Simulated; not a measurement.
# Single-point calculation of LiNbO$_{3}$

The run: single-point calculation of LiNbO$_{3}$ (R3c, 10 atoms in the cell). Method and program: DFT LDA, scalar-relativistic, plane waves, PAW, PAW set soft_1, no spin polarisation.

The structure derives from an entry of the Crystallography Open Database. Figures and captions count atoms from 1; the log counts them from 0 in places.

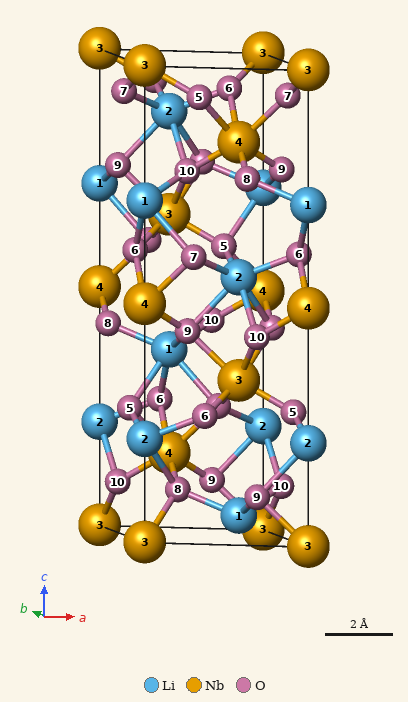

The input geometry (ball-and-stick view of the cell 3 times as large as that of the calculation, set on its symmetry axes, seen slightly off an axis; atoms are numbered from 1 in the order of the input). Near neighbours in the crystal (not all of them lie inside the picture): Li has 6 O at 2.04 to 2.29 Å; Nb has 6 O at 1.92 to 2.15 Å; O has 2 Li at 2.04 to 2.29 Å and 2 Nb at 1.92 to 2.15 Å.

The input:
```yaml
crystal:
  lattice:
    - [2.5577820266, 1.4767361416, 4.8338669927]
    - [-2.5577820266, 1.4767361416, 4.8338669927]
    - [0.0, -2.9534722832, 4.8338669927]
  atoms:
    - { symbol: Li, position: [0.2820532489, 0.2820532489, 0.2820532489] }
    - { symbol: Li, position: [0.7820532489, 0.7820532489, 0.7820532489] }
    - { symbol: Nb, position: [0.998542538, 0.998542538, 0.998542538] }
    - { symbol: Nb, position: [0.498542538, 0.498542538, 0.498542538] }
    - { symbol: O, position: [0.1062571809, 0.3667678423, 0.71804919] }
    - { symbol: O, position: [0.71804919, 0.1062571809, 0.3667678423] }
    - { symbol: O, position: [0.3667678423, 0.71804919, 0.1062571809] }
    - { symbol: O, position: [0.21804919, 0.8667678423, 0.6062571809] }
    - { symbol: O, position: [0.8667678423, 0.6062571809, 0.21804919] }
    - { symbol: O, position: [0.6062571809, 0.21804919, 0.8667678423] }
basis:
  ecutwfc: 520.0
kpoints:
  mp_grid: { grid: [6, 6, 6] }
hamiltonian:
  xc: lda
  pseudopotentials: { kind: paw, paw: { folder: soft_1 } }
scf:
  occupations: { method: gaussian, width: 0.05 }
output:
  forces: true
  stress: true
  eigenvalues: true
  write_density: true
  write_potential: true
  elf: true
  volumetric_format: npy
```

Launched with:
```bash
dft run input.yaml --threads 4 --pin off --max-ram 8192MiB --backend cpu --events-out ev --progress --plain --runs-dir out
```

Output:
```
Warning: [file] the record states the generating functional pbe (its physics header spells it `PBE`), which answers neither for hamiltonian.xc's functional nor for the lda family's — results may be inconsistent (PPs are generated against a specific XC)
Warning: [file] the record states the generating functional pbe (its physics header spells it `PBE`), which answers neither for hamiltonian.xc's functional nor for the lda family's — results may be inconsistent (PPs are generated against a specific XC)
Warning: [file] the record states the generating functional pbe (its physics header spells it `PBE`), which answers neither for hamiltonian.xc's functional nor for the lda family's — results may be inconsistent (PPs are generated against a specific XC)
Engine: dft, aarch64-unknown-linux-gnu
Pseudopotentials: kind: paw
Pseudopotential: Li, paw, valence charge 3, recommended cutoff 420 eV (normal), [file]
Pseudopotential: Nb, paw, valence charge 13, recommended cutoff 420 eV (normal), [file]
Pseudopotential: O, paw, valence charge 6, recommended cutoff 420 eV (normal), [file]
Functional definition: SPW92
  exchange = slater_x
  correlation = pw_c
Crystal: 10 atoms, lattice volume = 109.550 Å³
Basis set: ecut = 520 eV, 2969 PW (Γ)
Bands: 44, of which v1, the nominal top of the filled ones, is band 34 counted from 1 (33 counted from 0)
Symmetry: 6 space group operations
Space group: R3c (ITA 161), of the structure as read, at distance tolerance 4.8e-5 Å
k-points: 32 of 216 (time reversal used)
Non-local potential: Li, projectors of the file, l = 0: 3, l = 1: 2, l = 2: 1
Non-local potential: Nb, projectors of the file, l = 0: 3, l = 1: 2, l = 2: 2, l = 3: 1
Non-local potential: O, projectors of the file, l = 0: 2, l = 1: 2, l = 2: 1
PAW form: soft (Blöchl's): semilocal exchange-correlation on the pseudo side does not see the compensation charge
PAW frozen core: Nb, regenerated for the run's functional, and the local potential with it (the file was generated under x = pbe(κ = 0.804, μ = 0.2195149727645171), c = pbe(β = 0.06672455060314922))
PAW frozen core: O, regenerated for the run's functional, and the local potential with it (the file was generated under x = pbe(κ = 0.804, μ = 0.2195149727645171), c = pbe(β = 0.06672455060314922))
PAW one-centre angular grid: Li, 110 points (default); XC on 64 Gauss nodes
PAW one-centre angular grid: Nb, 590 points (default); XC on 64 Gauss nodes
PAW one-centre angular grid: O, 110 points (default); XC on 64 Gauss nodes
Initial density: superposition of atomic densities (chi_scale 0.1, normalization cell, long waves kept (reshape's long-wave potential 0.00 eV rms))
Initial wavefunctions: pseudopotential atomic-orbital guess
Functional: x = slater, c = lda
SCF iter   1: F=—  HF=-12632.697959 eV  |F-HF|=—  |Δ(HF+E_count)|=         —  Δρ=8.14e-2  dr2=7.95e0  ethr=3.10e-3  ⟨swp⟩=6.5  Hψ=5761  notcnv=0
preconditioner: auto → Resta (q_TF=auto, 2.520 Å⁻¹)  ε∞=5.1  [insulator: Δε(μ)=4.472 eV  Ē_g=12.091 eV  σ=0.050 eV  W_gap=1.00  n_scr=26 (ndim 8)  ℏωp=24.6 eV  f_vac=0.000  D(μ)=0.00/eV (n_scr^D=0)  ε∞_Penn≈5.1]
SCF iter   2: F=—  HF=-12631.543602 eV  |F-HF|=—  |Δ(HF+E_count)|=    1.15e0  Δρ=4.11e-2  dr2=2.05e0  ethr=3.10e-3  ⟨swp⟩=2.6  Hψ=2461  notcnv=0  defer=119
SCF iter   3: F=—  HF=-12631.100345 eV  |F-HF|=—  |Δ(HF+E_count)|=   4.43e-1  Δρ=6.16e-3  dr2=4.64e-2  ethr=3.02e-3  ⟨swp⟩=2.0  Hψ=2066  notcnv=0  defer=119
SCF iter   4: F=—  HF=-12631.093944 eV  |F-HF|=—  |Δ(HF+E_count)|=   6.40e-3  Δρ=1.60e-3  dr2=3.55e-3  ethr=6.82e-5  ⟨swp⟩=2.0  Hψ=2184  notcnv=0  defer=119
SCF iter   5: F=—  HF=-12631.093663 eV  |F-HF|=—  |Δ(HF+E_count)|=   2.81e-4  Δρ=4.65e-4  dr2=3.49e-4  ethr=5.21e-6  ⟨swp⟩=2.6  Hψ=2391  notcnv=0  defer=119
SCF iter   6: F=—  HF=-12631.093610 eV  |F-HF|=—  |Δ(HF+E_count)|=   5.31e-5  Δρ=1.21e-4  dr2=2.33e-5  ethr=5.13e-7  ⟨swp⟩=2.6  Hψ=2265  notcnv=0  defer=119
SCF iter   7: F=—  HF=-12631.093768 eV  |F-HF|=—  |Δ(HF+E_count)|=   1.58e-4  Δρ=2.02e-5  dr2=7.52e-7  ethr=3.43e-8  ⟨swp⟩=2.2  Hψ=1671  notcnv=0  defer=119
SCF iter   8: F=-12631.093768 eV  HF=-12631.093768 eV  |F-HF|=5.88e-9  |Δ(HF+E_count)|=   3.59e-8  Δρ=3.97e-6  dr2=2.77e-8  ethr=1.47e-10  ⟨swp⟩=14.9  Hψ=9622  notcnv=0
SCF 1 converged in 8 iterations: F = -12631.093768 eV  dr2 = 2.77e-8
  greatest PAW one-centre occupation: 1.000 electrons in one spin orbital (limit 2), on the Li atom at site 1 (counted from 0), in its partial waves of l = 0
SCF converged after 8 iterations
Free energy (F): -12631.093768 eV
Harris-Foulkes:  -12631.093768 eV  (|F-HF|=5.88e-9)
Internal energy: -12631.093768 eV  (E = F + TS)
E sigma→0 (E₀):  -12631.093768 eV
Fermi energy:    8.108813 eV
--- Per-component energies (eV) ---
  E_band       = -566.229222
  E_kinetic    = 1772.916342
  E_local      = -4214.335150  (includes V_loc(G=0)·N_el)
  E_nonlocal   = 474.406704
  E_hartree    = 1449.113901
  E_xc         = -767.060616
  E_vxc        = -963.511606  (∫ρ·V_xc dr)
  E_paw        = -6895.412679  (= ΣΔE_a)
  E_vpaw       = -533.931988  (= ΣTr[D̂ρ^β])
  E_aug_tail   = 0.001454  (compensation charges beyond the density's cutoff)
  E_ewald      = -4452.156640
  E_core_change = 1.432916  (= ΣΔE_core)
  E_smearing   = -0.000000  (= −TS)
  E_closure    = -0.000000  (closes the sum)
  Σ components = -12631.093768   (vs F -12631.093768, Δ=0.00e0)
--- Forces (eV/Å), atoms counted from 1 ---
  atom   1  Li     0.00000000     0.00000000     0.03077835
  atom   2  Li     0.00000000     0.00000000     0.03077835
  atom   3  Nb    -0.00000000     0.00000000     0.58997001
  atom   4  Nb    -0.00000000     0.00000000     0.58997001
  atom   5  O      0.52131537    -0.58164736    -0.20691152
  atom   6  O      0.24306370     0.74229604    -0.20691152
  atom   7  O     -0.76437907    -0.16064868    -0.20691152
  atom   8  O      0.76437907    -0.16064868    -0.20691152
  atom   9  O     -0.52131537    -0.58164736    -0.20691152
  atom  10  O     -0.24306370     0.74229604    -0.20691152
  max |Σ_I F_I| component: 2.76e-5 eV/Å
--- Stress (GPa, compression-positive) ---
      -12.417489      -0.000000       0.000000
       -0.000000     -12.417489      -0.000000
        0.000000      -0.000000     -18.878095
  P = ⅓ Tr σ = -14.5710 GPa (-145.710 kbar)
--- Band table (eV; the first three rows and the last of 32) ---
  k-point 0: bands = ["-47.7167", "-47.7050", "-34.8525", "-34.8497", "-24.0052", "-24.0052", "-23.9441", "-23.8822", "-23.8822", "-23.7799", "-10.0867", "-9.3844", "-9.3844", "-8.6571", "-8.3745", "-8.3745", "2.1297", "2.1297", "2.2974", "2.5123", "2.5123", "3.2031", "4.3569", "4.4166", "4.4166", "5.2741", "5.5796", "5.5796", "5.7031", "5.8941", "5.9251", "5.9251", "6.5330", "6.5330", "9.6844", "9.6844", "10.2454", "11.2001", "11.2001", "11.5498", "13.4033", "13.6667", "13.6667", "15.8810"]
  k-point 1: bands = ["-47.7159", "-47.7058", "-34.8523", "-34.8499", "-23.9985", "-23.9974", "-23.9329", "-23.8917", "-23.8909", "-23.7909", "-9.9830", "-9.3329", "-9.3300", "-8.7193", "-8.4735", "-8.4567", "2.0988", "2.2056", "2.5059", "2.6495", "2.7238", "3.2502", "4.0425", "4.2264", "4.2741", "5.2620", "5.3329", "5.6335", "5.6366", "5.8890", "6.0694", "6.0705", "6.3709", "6.4163", "9.7493", "9.7844", "10.2067", "11.2087", "11.3538", "11.4174", "13.6267", "13.6964", "13.8096", "15.7744"]
  k-point 2: bands = ["-47.7137", "-47.7079", "-34.8519", "-34.8504", "-23.9789", "-23.9759", "-23.9168", "-23.9144", "-23.9025", "-23.8208", "-9.6985", "-9.1959", "-9.1802", "-8.9115", "-8.7119", "-8.6654", "2.2632", "2.4280", "2.7672", "3.0591", "3.1820", "3.3927", "3.4761", "3.8309", "4.0493", "4.6492", "5.1025", "5.3425", "5.8968", "5.9101", "6.0371", "6.1182", "6.2672", "6.3918", "9.8650", "10.0071", "10.5028", "10.8998", "11.2741", "11.3126", "13.7838", "14.1131", "14.4904", "15.5433"]
  k-point 31: bands = ["-47.7108", "-47.7108", "-34.8511", "-34.8511", "-23.9446", "-23.9446", "-23.9446", "-23.9446", "-23.8641", "-23.8641", "-9.4114", "-9.4114", "-8.9056", "-8.9056", "-8.9056", "-8.9056", "3.0250", "3.0250", "3.0250", "3.0250", "3.2312", "3.2312", "3.9036", "3.9036", "3.9036", "3.9036", "4.2081", "4.2081", "5.7803", "5.7803", "6.2771", "6.2771", "6.2771", "6.2771", "10.8829", "10.8829", "10.9438", "10.9438", "10.9438", "10.9438", "14.5400", "14.5400", "14.5400", "14.5400"]
```

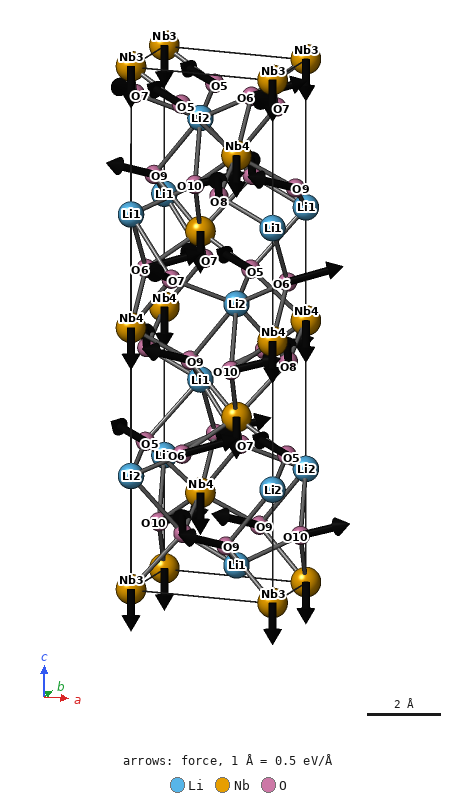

Forces on the atoms as black arrows (ball-and-stick view of the cell 3 times as large as that of the calculation, set on its symmetry axes, seen slightly off an axis; atoms are numbered from 1 in the order of the input); the smallest are left out. The largest act on all 6 O atoms (0.81 eV/Å); Nb3, Nb4 (0.59 eV/Å). The geometry is not a stationary point of this energy.

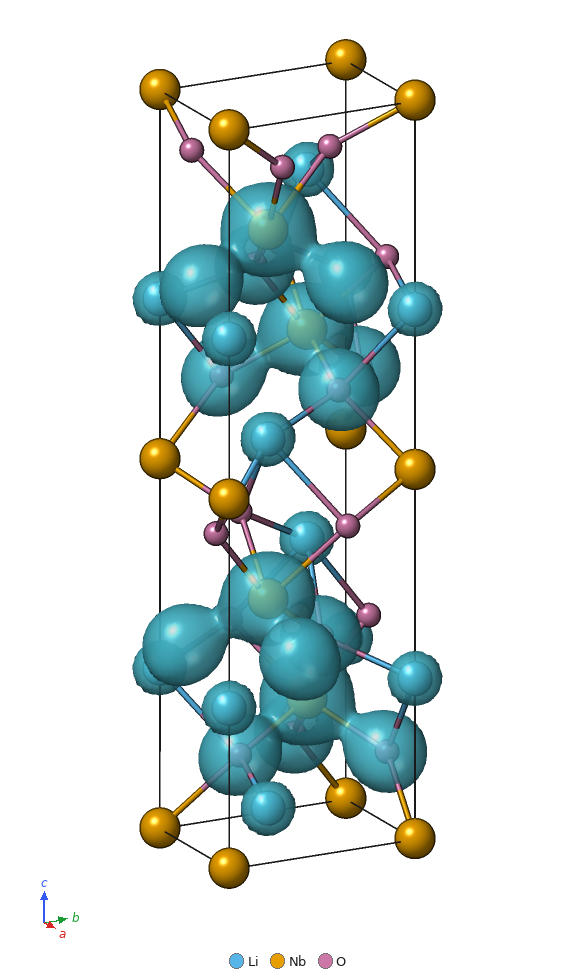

Isosurface of the valence charge density (pseudo) at 0.8 e/Å³ (cyan), seen slightly off an axis. Sticks mark near contacts. The outline is the cell set on symmetry axes. At this value the density breaks into separate islands; it holds about 75 % of the electrons treated as valence (semicore included). It is pinched off along the Li–O (2.04 Å), Nb–O (2.15 Å) and Li–O (2.29 Å) contacts. On the grid the lowest density along these lines, outside the cores, is 1 e/Å³ (Nb–O, 1.92 Å), 0.23 e/Å³ (Li–O, 2.04 Å), 0.58 e/Å³ (Nb–O, 2.15 Å) and 0.11 e/Å³ (Li–O, 2.29 Å). Core electrons are frozen (PAW), so the fields are smoothed inside the atomic spheres.

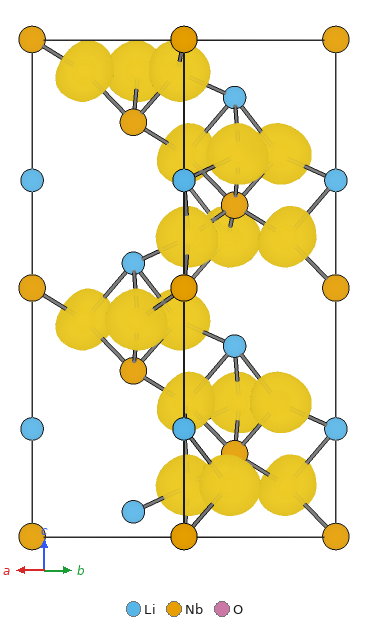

Isosurface of the ELF at 0.7 (yellow), seen along [110]. Only the valence region is drawn (cores and ρ < 0.01 e/Å³ removed). Sticks mark near contacts. The outline is the cell set on symmetry axes. Along the contacts the grid gives the following. Nb–O (1.92 Å): the ELF peaks at about 0.80 in the valence shell of O, 0.6 Å from its nucleus, and drops to about 0.25 between the two atoms. Li–O (2.04 Å): the ELF is about 0.55 at the midpoint.

Summary:

| quantity | value |
| --- | --- |
| outcome | converged |
| space group (tolerance 0.01 Å) | R3c (161) |
| electrons treated | 68 |
| free energy | −12631.0938 eV |
| Fermi energy | 8.109 eV |
| gap on the k-point mesh | 3.15 eV |
| pressure | −14.57 GPa |
| largest force (length of the vector) | 0.808 eV/Å |
| hardware | 4 threads of Arm Neoverse V2, 24 GiB of memory available, shared host |
| wall time | 5 s (CPU time 19 s) |
| peak memory | 0.52 GiB |

Remarks:

The program warns: the PAW datasets were made with another functional. The cell is under a tension of 14.6 GPa at this level, so it is not at its equilibrium volume.
